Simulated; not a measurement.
**Geometry relaxation of Mg27SO26 (part 1 of 5)**

Mg27SO26 (defect cell, 54 atoms in the cell), computed with DFT, PBE, plane-wave PAW, default files, scalar-relativistic, frozen cores, no spin polarisation.

The structure derives from an entry of the Crystallography Open Database. It belongs to a series of runs on one base structure; here: S on a O site, charge +0, ions relaxed.

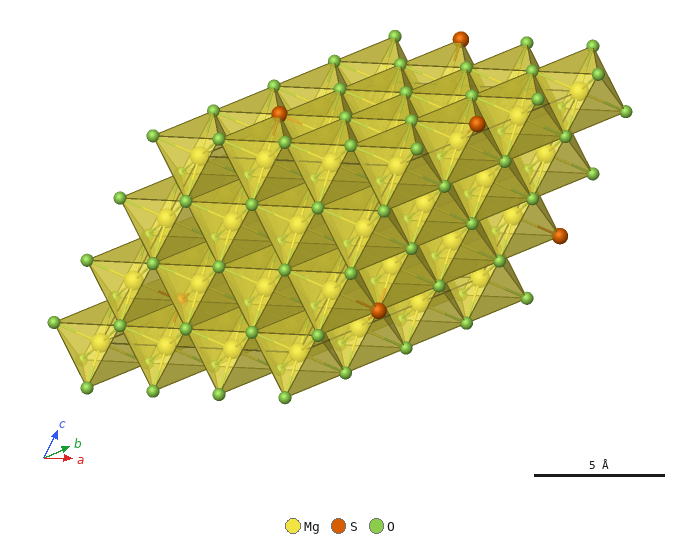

The structure as given in the input (polyhedral view of the cell of the calculation, seen at an oblique angle; polyhedra are completed across the faces of the cell).

**Input file**
```yaml
crystal:
  lattice:
    - [0.0, 6.0555, 6.0555]
    - [6.0555, 0.0, 6.0555]
    - [6.0555, 6.0555, 0.0]
  atoms:
    - { symbol: Mg, position: [0.0, 0.0, 0.0] }
    - { symbol: Mg, position: [0.0, 0.0, 0.3333333333] }
    - { symbol: Mg, position: [0.0, 0.0, 0.6666666667] }
    - { symbol: Mg, position: [0.0, 0.3333333333, 0.0] }
    - { symbol: Mg, position: [0.0, 0.3333333333, 0.3333333333] }
    - { symbol: Mg, position: [0.0, 0.3333333333, 0.6666666667] }
    - { symbol: Mg, position: [0.0, 0.6666666667, 0.0] }
    - { symbol: Mg, position: [0.0, 0.6666666667, 0.3333333333] }
    - { symbol: Mg, position: [0.0, 0.6666666667, 0.6666666667] }
    - { symbol: Mg, position: [0.3333333333, 0.0, 0.0] }
    - { symbol: Mg, position: [0.3333333333, 0.0, 0.3333333333] }
    - { symbol: Mg, position: [0.3333333333, 0.0, 0.6666666667] }
    - { symbol: Mg, position: [0.3333333333, 0.3333333333, 0.0] }
    - { symbol: Mg, position: [0.3333333333, 0.3333333333, 0.3333333333] }
    - { symbol: Mg, position: [0.3333333333, 0.3333333333, 0.6666666667] }
    - { symbol: Mg, position: [0.3333333333, 0.6666666667, 0.0] }
    - { symbol: Mg, position: [0.3333333333, 0.6666666667, 0.3333333333] }
    - { symbol: Mg, position: [0.3333333333, 0.6666666667, 0.6666666667] }
    - { symbol: Mg, position: [0.6666666667, 0.0, 0.0] }
    - { symbol: Mg, position: [0.6666666667, 0.0, 0.3333333333] }
    - { symbol: Mg, position: [0.6666666667, 0.0, 0.6666666667] }
    - { symbol: Mg, position: [0.6666666667, 0.3333333333, 0.0] }
    - { symbol: Mg, position: [0.6666666667, 0.3333333333, 0.3333333333] }
    - { symbol: Mg, position: [0.6666666667, 0.3333333333, 0.6666666667] }
    - { symbol: Mg, position: [0.6666666667, 0.6666666667, 0.0] }
    - { symbol: Mg, position: [0.6666666667, 0.6666666667, 0.3333333333] }
    - { symbol: Mg, position: [0.6666666667, 0.6666666667, 0.6666666667] }
    - { symbol: S, position: [0.1666666667, 0.1666666667, 0.1666666667] }
    - { symbol: O, position: [0.1666666667, 0.1666666667, 0.5] }
    - { symbol: O, position: [0.1666666667, 0.1666666667, 0.8333333333] }
    - { symbol: O, position: [0.1666666667, 0.5, 0.1666666667] }
    - { symbol: O, position: [0.1666666667, 0.5, 0.5] }
    - { symbol: O, position: [0.1666666667, 0.5, 0.8333333333] }
    - { symbol: O, position: [0.1666666667, 0.8333333333, 0.1666666667] }
    - { symbol: O, position: [0.1666666667, 0.8333333333, 0.5] }
    - { symbol: O, position: [0.1666666667, 0.8333333333, 0.8333333333] }
    - { symbol: O, position: [0.5, 0.1666666667, 0.1666666667] }
    - { symbol: O, position: [0.5, 0.1666666667, 0.5] }
    - { symbol: O, position: [0.5, 0.1666666667, 0.8333333333] }
    - { symbol: O, position: [0.5, 0.5, 0.1666666667] }
    - { symbol: O, position: [0.5, 0.5, 0.5] }
    - { symbol: O, position: [0.5, 0.5, 0.8333333333] }
    - { symbol: O, position: [0.5, 0.8333333333, 0.1666666667] }
    - { symbol: O, position: [0.5, 0.8333333333, 0.5] }
    - { symbol: O, position: [0.5, 0.8333333333, 0.8333333333] }
    - { symbol: O, position: [0.8333333333, 0.1666666667, 0.1666666667] }
    - { symbol: O, position: [0.8333333333, 0.1666666667, 0.5] }
    - { symbol: O, position: [0.8333333333, 0.1666666667, 0.8333333333] }
    - { symbol: O, position: [0.8333333333, 0.5, 0.1666666667] }
    - { symbol: O, position: [0.8333333333, 0.5, 0.5] }
    - { symbol: O, position: [0.8333333333, 0.5, 0.8333333333] }
    - { symbol: O, position: [0.8333333333, 0.8333333333, 0.1666666667] }
    - { symbol: O, position: [0.8333333333, 0.8333333333, 0.5] }
    - { symbol: O, position: [0.8333333333, 0.8333333333, 0.8333333333] }
kpoints:
  mp_grid: { grid: [3, 3, 3] }
scf:
  occupations: { method: fermi_dirac, width: 0.01 }
hamiltonian:
  xc: pbe
  pseudopotentials: { kind: paw, frozen_core: stored }
output:
  forces: true
  stress: true
  populations: true
  efg: { quadrupole_moments_barn: { Mg: 0.1994, S: -0.0694, O: -0.02558 } }
  write_density: true
  write_potential: true
  elf: true
  volumetric_format: npy
relax:
  f_tol: 0.02
  max_steps: 50
```

Command:
```bash
dft run input.yaml --threads 4 --pin off --max-ram 8192MiB --backend cpu --events-out ev --progress --plain --runs-dir out
```

**What the program printed**
```
Warning: output.stress: scf.convergence.dr2_threshold = 1e-7 eV (the SCF's general default) is looser than the 5.4e-9 eV advised for a printed stress (1e-10 eV for each atom of the cell: 54). What an SCF threshold leaves in a stress goes as its square root, and in the free energy as the threshold itself, and one threshold admits the most on a small cell: of the crystals measured, under no hybrid functional and no lock of the moments, on runs that ended without the residual-converged pass, on stresses that held no estimate of that error, the worst erred by over 100 MPa in a component at 1e-7 eV an atom and by under 5 at 1e-10. Every solve of this run answers to scf.convergence.dr2_threshold, and the tensor of one is reported: a single SCF on the reported geometry and on this run's grids (its basis.xc_grid and basis.ecutrho_ratio typed), with scf.convergence.dr2_threshold at 5.4e-9 eV or tighter, prints it and tightens no other solve. Else set scf.convergence.dr2_threshold to 5.4e-9 eV or tighter. The threshold is an SCF's pass mark: one that does not reach it within its budget of iterations ends unconverged, or closes short of it on a stop that the run arms, and scf.convergence.dr2_threshold's page says what that costs each kind of run
Engine: dft, x86_64-unknown-linux-gnu
Pseudopotentials: kind: paw
Pseudopotential: Mg, paw, valence charge 10, recommended cutoff 420 eV (normal), Mg.paw
Pseudopotential: S, paw, valence charge 6, recommended cutoff 420 eV (normal), S.paw
Pseudopotential: O, paw, valence charge 6, recommended cutoff 420 eV (normal), O.paw
Functional definition: PBE
  parameter kappa = 0.804
  parameter beta = 0.06672455060314922
  exchange = pbe_x(kappa = kappa, mu = beta*pi^2/3)
  correlation = pbe_c(beta = beta)
Crystal: 54 atoms, lattice volume = 444.099 Å³
Basis set: ecut = 420 eV, 8657 PW (Γ), exchange–correlation on 120×120×120 points (8 copies of the dense FFT grid, shifted against one another)
Bands: 270, of which v1, the nominal top of the filled ones, is band 216 counted from 1 (215 counted from 0)
Symmetry: 48 space group operations
Space group: Fm-3m (ITA 225), of the structure as read, at distance tolerance 7.6e-5 Å
k-points: 4 of 27
Non-local potential: Mg, projectors of the file, l = 0: 3, l = 1: 2, l = 2: 1
Non-local potential: S, projectors of the file, l = 0: 2, l = 1: 2, l = 2: 2
Non-local potential: O, projectors of the file, l = 0: 2, l = 1: 2, l = 2: 1
PAW form: soft (Blöchl's): semilocal exchange-correlation on the pseudo side does not see the compensation charge
PAW one-centre angular grid: Mg, 110 points (default); XC on 64 Gauss nodes
PAW one-centre angular grid: S, 110 points (default); XC on 64 Gauss nodes
PAW one-centre angular grid: O, 110 points (default); XC on 64 Gauss nodes
Initial density: superposition of atomic densities (neutral atoms: chi_scale 0, normalization atom), corrected by the library's trained network
Initial wavefunctions: pseudopotential atomic-orbital guess
Functional: x = pbe(κ = 0.804, μ = 0.2195149727645171), c = pbe(β = 0.06672455060314922)
SCF iter   1: F=—  HF=-67661.857097 eV  |F-HF|=—  |Δ(HF+E_count)|=         —  Δρ=3.61e-3  dr2=1.35e-1  ethr=1.77e-3  ⟨swp⟩=6.0  Hψ=4634  notcnv=0  defer=39
preconditioner: auto → Resta (q_TF=auto, 2.716 Å⁻¹)  ε∞=3.3  [insulator: Δε(μ)=5.937 eV  Ē_g=17.025 eV  σ=0.010 eV  W_gap=1.00  n_scr=168 (ndim 8)  ℏωp=25.9 eV  f_vac=0.000  D(μ)=0.00/eV (n_scr^D=0)  ε∞_Penn≈3.3]
SCF iter   2: F=—  HF=-67661.812122 eV  |F-HF|=—  |Δ(HF+E_count)|=   4.50e-2  Δρ=1.80e-3  dr2=3.28e-2  ethr=3.13e-5  ⟨swp⟩=3.0  Hψ=1605  notcnv=0  defer=196
SCF iter   3: F=—  HF=-67661.798537 eV  |F-HF|=—  |Δ(HF+E_count)|=   1.36e-2  Δρ=5.00e-4  dr2=1.18e-3  ethr=7.60e-6  ⟨swp⟩=3.0  Hψ=1666  notcnv=0  defer=197
SCF iter   4: F=—  HF=-67661.799285 eV  |F-HF|=—  |Δ(HF+E_count)|=   7.48e-4  Δρ=2.71e-4  dr2=2.32e-4  ethr=2.72e-7  ⟨swp⟩=2.0  Hψ=1853  notcnv=0  defer=197
iter 5 did not close the SCF: its close was put off for the readings that it lacked (scf_convergence_deferred on its scf_iter line)
SCF iter   5: F=-67661.799222 eV  HF=-67661.799226 eV  |F-HF|=3.88e-6  |Δ(HF+E_count)|=   5.93e-5  Δρ=5.40e-5  dr2=9.45e-6  ethr=5.36e-8  ⟨swp⟩=2.0  Hψ=1315  notcnv=0  defer=197
SCF iter   6: F=-67661.799225 eV  HF=-67661.799225 eV  |F-HF|=4.35e-8  |Δ(HF+E_count)|=   7.03e-7  Δρ=1.17e-5  dr2=5.35e-7  ethr=2.19e-9  ⟨swp⟩=7.0  Hψ=6335  notcnv=0
SCF 1 converged in 6 iterations: F = -67661.799225 eV  dr2 = 5.35e-7
  greatest PAW one-centre occupation: 1.000 electrons in one spin orbital (limit 2), on the Mg atom at site 10 (counted from 0), in its partial waves of l = 1
relax step   1: F+E_penalty+E_count = -67661.79922487 eV  Δ(F+E_penalty+E_count) = +0.000e0 eV  max|allowed force component| = 5.119e0 eV/Å  Δτ_max = 0.0000 Å  (6 SCF iters, dr2 threshold 1.00e-5 eV, accepted)
Initial density: handed on by an earlier stage of this run
Initial wavefunctions: those handed on with the density
iter 1 solved again at ethr=6.56e-5 eV; its pass at ethr=3.10e-3 eV (dr2=2.83e-1 eV) is discarded
SCF iter   1: F=—  HF=-67663.948057 eV  |F-HF|=—  |Δ(HF+E_count)|=         —  Δρ=9.88e-3  dr2=2.82e-1  ethr=6.56e-5  ⟨swp⟩=2.0  Hψ=3626  notcnv=0  defer=186
preconditioner: auto → Resta (q_TF=auto, 2.716 Å⁻¹)  ε∞=3.3  [insulator: Δε(μ)=5.324 eV  Ē_g=17.042 eV  σ=0.010 eV  W_gap=1.00  n_scr=168 (ndim 8)  ℏωp=25.9 eV  f_vac=0.000  D(μ)=0.00/eV (n_scr^D=0)  ε∞_Penn≈3.3]
SCF iter   2: F=—  HF=-67663.902935 eV  |F-HF|=—  |Δ(HF+E_count)|=   4.51e-2  Δρ=5.03e-3  dr2=7.13e-2  ethr=6.52e-5  ⟨swp⟩=2.8  Hψ=1318  notcnv=0  defer=186
SCF iter   3: F=—  HF=-67663.895175 eV  |F-HF|=—  |Δ(HF+E_count)|=   7.76e-3  Δρ=1.07e-3  dr2=3.73e-3  ethr=1.65e-5  ⟨swp⟩=3.0  Hψ=2035  notcnv=0  defer=189
SCF iter   4: F=—  HF=-67663.894512 eV  |F-HF|=—  |Δ(HF+E_count)|=   6.63e-4  Δρ=2.77e-4  dr2=2.00e-4  ethr=8.63e-7  ⟨swp⟩=2.2  Hψ=1446  notcnv=0  defer=189
SCF iter   5: F=-67663.894538 eV  HF=-67663.894547 eV  |F-HF|=9.74e-6  |Δ(HF+E_count)|=   3.51e-5  Δρ=7.22e-5  dr2=1.84e-5  ethr=2.31e-8  ⟨swp⟩=7.8  Hψ=7550  notcnv=0
SCF 2 converged in 5 iterations: F = -67663.894538 eV  dr2 = 1.84e-5
[... from here on the iterations of each SCF are left out, up to the last one ...]
relax step   2: F+E_penalty+E_count = -67663.89453760 eV  Δ(F+E_penalty+E_count) = -2.095e0 eV  max|allowed force component| = 1.287e0 eV/Å  Δτ_max = 0.1114 Å  (5 SCF iters, dr2 threshold 1.00e-4 eV, accepted)
[... from here on the SCF iterations and repeated set-up lines of each step are left out, up to the last step ...]
SCF 3 converged in 5 iterations: F = -67664.103217 eV  dr2 = 3.36e-6
relax step   3: F+E_penalty+E_count = -67664.10321687 eV  Δ(F+E_penalty+E_count) = -2.087e-1 eV  max|allowed force component| = 3.672e-1 eV/Å  Δτ_max = 0.0333 Å  (5 SCF iters, dr2 threshold 1.00e-4 eV, accepted)
SCF 4 converged in 4 iterations: F = -67664.119134 eV  dr2 = 3.73e-6
relax step   4: F+E_penalty+E_count = -67664.11913381 eV  Δ(F+E_penalty+E_count) = -1.592e-2 eV  max|allowed force component| = 1.120e-1 eV/Å  Δτ_max = 0.0114 Å  (4 SCF iters, dr2 threshold 8.52e-6 eV, accepted)
SCF 5 converged in 4 iterations: F = -67664.121920 eV  dr2 = 2.32e-7
relax step   5: F+E_penalty+E_count = -67664.12192027 eV  Δ(F+E_penalty+E_count) = -2.786e-3 eV  max|allowed force component| = 4.540e-4 eV/Å  Δτ_max = 0.0026 Å  (4 SCF iters, dr2 threshold 1.02e-6 eV, accepted)
iter 1 solved again at ethr=6.44e-11 eV; its pass at ethr=3.10e-3 eV (dr2=2.78e-7 eV) is discarded
SCF iter   1: F=—  HF=-67664.121525 eV  |F-HF|=—  |Δ(HF+E_count)|=         —  Δρ=1.07e-5  dr2=2.81e-7  ethr=6.44e-11  ⟨swp⟩=1.0  Hψ=2586  notcnv=0  defer=189
preconditioner: auto → Resta (q_TF=auto, 2.716 Å⁻¹)  ε∞=3.3  [insulator: Δε(μ)=5.495 eV  Ē_g=17.038 eV  σ=0.010 eV  W_gap=1.00  n_scr=168 (ndim 8)  ℏωp=25.9 eV  f_vac=0.000  D(μ)=0.00/eV (n_scr^D=0)  ε∞_Penn≈3.3]
SCF iter   2: F=—  HF=-67664.121920 eV  |F-HF|=—  |Δ(HF+E_count)|=   3.96e-4  Δρ=6.57e-6  dr2=1.15e-7  ethr=6.44e-11  ⟨swp⟩=2.0  Hψ=1755  notcnv=0  defer=189
SCF iter   3: F=-67664.121920 eV  HF=-67664.121920 eV  |F-HF|=9.31e-9  |Δ(HF+E_count)|=   2.55e-8  Δρ=3.04e-6  dr2=2.64e-8  ethr=2.31e-11  ⟨swp⟩=7.0  Hψ=5839  notcnv=0
SCF 6 converged in 3 iterations: F = -67664.121920 eV  dr2 = 2.64e-8
relax step   6: F+E_penalty+E_count = -67664.12192031 eV  Δ(F+E_penalty+E_count) = -3.862e-8 eV  max|allowed force component| = 4.524e-4 eV/Å  Δτ_max = 0.0000 Å  (3 SCF iters, accepted)
```

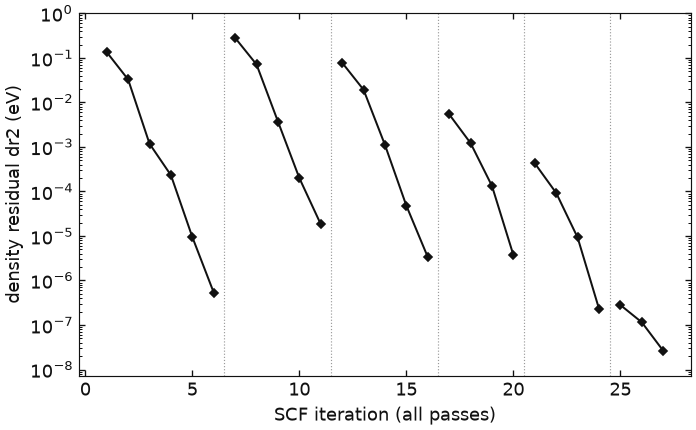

Convergence of the self-consistent field: density residual dr2 against the SCF iteration. The dotted lines part the SCF passes of the relaxation: geometry steps, rejected trials and re-solves on a re-selected basis. The 6 passes take 3 to 6 iterations each, 27 in all.

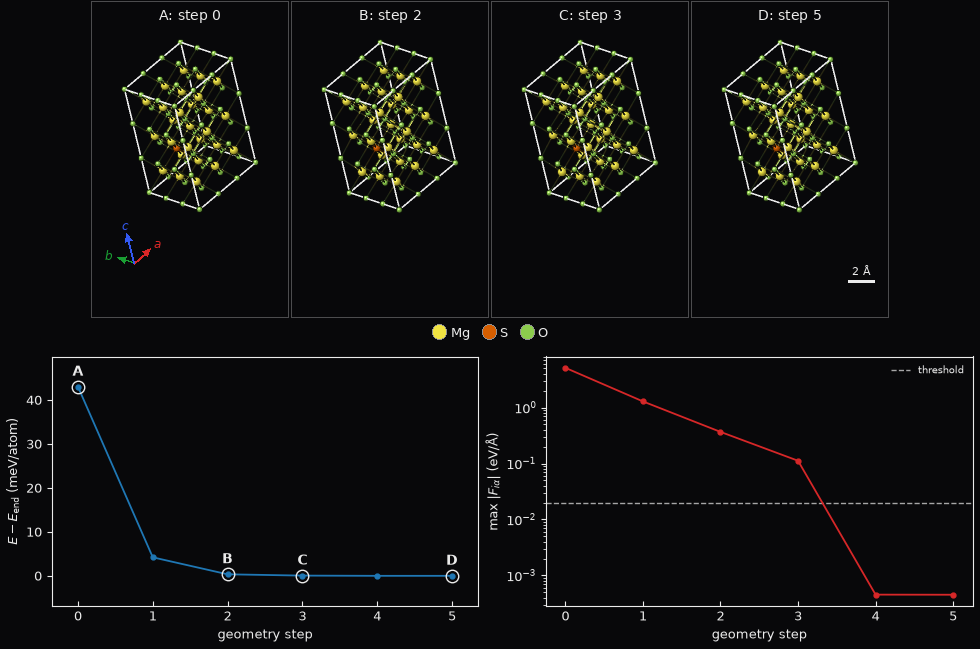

Frames of the relaxation (ball-and-stick view of the cell of the calculation (origin shifted), seen slightly off an axis) above the curves, on which the letters mark them (the first geometry is step 0 here and step 1 in the log).

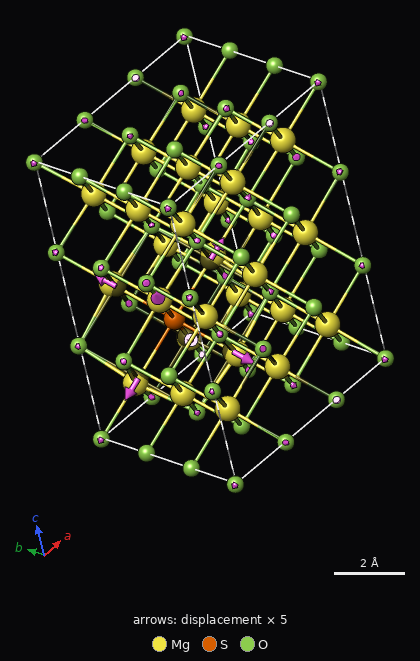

Start (faint) and end (solid) with the displacements as pink arrows, magnified 5 times (ball-and-stick view of the cell of the calculation (origin shifted), seen slightly off an axis). After 5 geometry steps the energy has fallen by 43.0 meV per atom. The largest force component goes from 5.1 to 0.00045 eV/Å. The largest moves, 0.15 Å, are those of Mg2, Mg4, Mg5, Mg10, Mg11 and Mg13. By element the largest moves are Mg 0.15 Å, O 0.04 Å. S stays in place. The lattice vectors keep their values. Among the contacts that change: Mg10–S28 2.018 → 2.172 Å, Mg10–O45 2.019 → 1.905 Å, Mg27–O42 2.018 → 1.978 Å, Mg10–O30 2.019 → 2.046 Å. Among the angles that change: O29–Mg5–O49 180.0° → 172.7°, Mg4–O49–Mg5 90.0° → 97.3°, Mg4–O49–Mg25 90.0° → 85.8°. (Atoms are counted from 1 in the order of the input.)

```
NSCF: frozen V_eff on 4 k-points
the band table was solved once a step of the walk had ended and its energy, with any forces and stress, was formed, with the checks that follow a solve (4156 applications of the Hamiltonian). They found nothing against the state; the energy, forces and stress were not computed again (output.eigenvalues in the input reference)
SCF converged after 3 iterations
Free energy (F): -67664.121920 eV
Harris-Foulkes:  -67664.121920 eV  (|F-HF|=9.31e-9)
Internal energy: -67664.121920 eV  (E = F + TS)
E sigma→0 (E₀):  -67664.121920 eV
Fermi energy:    13.561242 eV
--- Per-component energies (eV) ---
  E_band       = -7025.530997
  E_kinetic    = 6971.132354
  E_local      = -40972.468164  (includes V_loc(G=0)·N_el)
  E_nonlocal   = 3847.947680
  E_hartree    = 14221.058546
  E_xc         = -2908.191666
  E_vxc        = -3693.596727  (∫ρ·V_xc dr)
  E_paw        = -12583.607012  (= ΣΔE_a)
  E_vpaw       = -1620.733456  (= ΣTr[D̂ρ^β])
  E_aug_tail   = 0.065287  (compensation charges beyond the density's cutoff)
  E_ewald      = -36240.058945
  E_smearing   = -0.000000  (= −TS)
  E_closure    = 0.000000  (closes the sum)
  Σ components = -67664.121920   (vs F -67664.121920, Δ=0.00e0)
--- Forces (eV/Å), atoms counted from 1 ---
  atom   1  Mg     0.00045240     0.00045240     0.00045240
  atom   2  Mg    -0.00000000     0.00000000     0.00000489
  atom   3  Mg    -0.00045240    -0.00045240     0.00045240
  atom   4  Mg     0.00000000     0.00000489    -0.00000000
  atom   5  Mg    -0.00000489     0.00000000     0.00000000
  atom   6  Mg     0.00011985    -0.00011985     0.00000000
  atom   7  Mg    -0.00045240     0.00045240    -0.00045240
  atom   8  Mg     0.00011985     0.00000000    -0.00011985
  atom   9  Mg     0.00000000    -0.00011985    -0.00011985
  atom  10  Mg     0.00000489    -0.00000000     0.00000000
  atom  11  Mg     0.00000000    -0.00000489    -0.00000000
  atom  12  Mg    -0.00011985     0.00011985    -0.00000000
  atom  13  Mg    -0.00000000    -0.00000000    -0.00000489
  atom  14  Mg    -0.00045240    -0.00045240    -0.00045240
  atom  15  Mg     0.00045240     0.00045240    -0.00045240
  atom  16  Mg    -0.00011985    -0.00000000     0.00011985
  atom  17  Mg     0.00045240    -0.00045240     0.00045240
  atom  18  Mg    -0.00000000     0.00011985     0.00011985
  atom  19  Mg     0.00045240    -0.00045240    -0.00045240
  atom  20  Mg    -0.00000000     0.00011985    -0.00011985
  atom  21  Mg    -0.00011985    -0.00000000    -0.00011985
  atom  22  Mg     0.00000000    -0.00011985     0.00011985
  atom  23  Mg    -0.00045240     0.00045240     0.00045240
  atom  24  Mg     0.00011985     0.00000000     0.00011985
  atom  25  Mg    -0.00011985    -0.00011985    -0.00000000
  atom  26  Mg     0.00011985     0.00011985     0.00000000
  atom  27  Mg    -0.00000000     0.00000000     0.00000000
  atom  28  S     -0.00000000     0.00000000    -0.00000000
  atom  29  O      0.00012049     0.00012049    -0.00000000
  atom  30  O     -0.00012049    -0.00012049     0.00000000
  atom  31  O      0.00012049     0.00000000     0.00012049
  atom  32  O      0.00001114    -0.00001114    -0.00001114
  atom  33  O      0.00000000    -0.00012049     0.00012049
  atom  34  O     -0.00012049    -0.00000000    -0.00012049
  atom  35  O     -0.00000000     0.00012049    -0.00012049
  atom  36  O     -0.00001114     0.00001114     0.00001114
  atom  37  O     -0.00000000     0.00012049     0.00012049
  atom  38  O     -0.00001114     0.00001114    -0.00001114
  atom  39  O     -0.00012049    -0.00000000     0.00012049
  atom  40  O     -0.00001114    -0.00001114     0.00001114
  atom  41  O      0.00001114     0.00001114     0.00001114
  atom  42  O     -0.00000000     0.00000000    -0.00032489
  atom  43  O     -0.00012049     0.00012049     0.00000000
  atom  44  O      0.00000000    -0.00032489     0.00000000
  atom  45  O      0.00032489     0.00000000     0.00000000
  atom  46  O      0.00000000    -0.00012049    -0.00012049
  atom  47  O      0.00012049     0.00000000    -0.00012049
  atom  48  O      0.00001114    -0.00001114     0.00001114
  atom  49  O      0.00012049    -0.00012049    -0.00000000
  atom  50  O     -0.00032489    -0.00000000    -0.00000000
  atom  51  O     -0.00000000     0.00032489    -0.00000000
  atom  52  O      0.00001114     0.00001114    -0.00001114
  atom  53  O     -0.00000000    -0.00000000     0.00032489
  atom  54  O     -0.00001114    -0.00001114    -0.00001114
```

Run time: the run behind this (54 atoms in its input) took 35 s of wall time on 4 threads of AMD EPYC 9R14 (Zen 4), with a peak memory of 2.7 GiB. The host was shared, so the time is rough. The program was a development build.
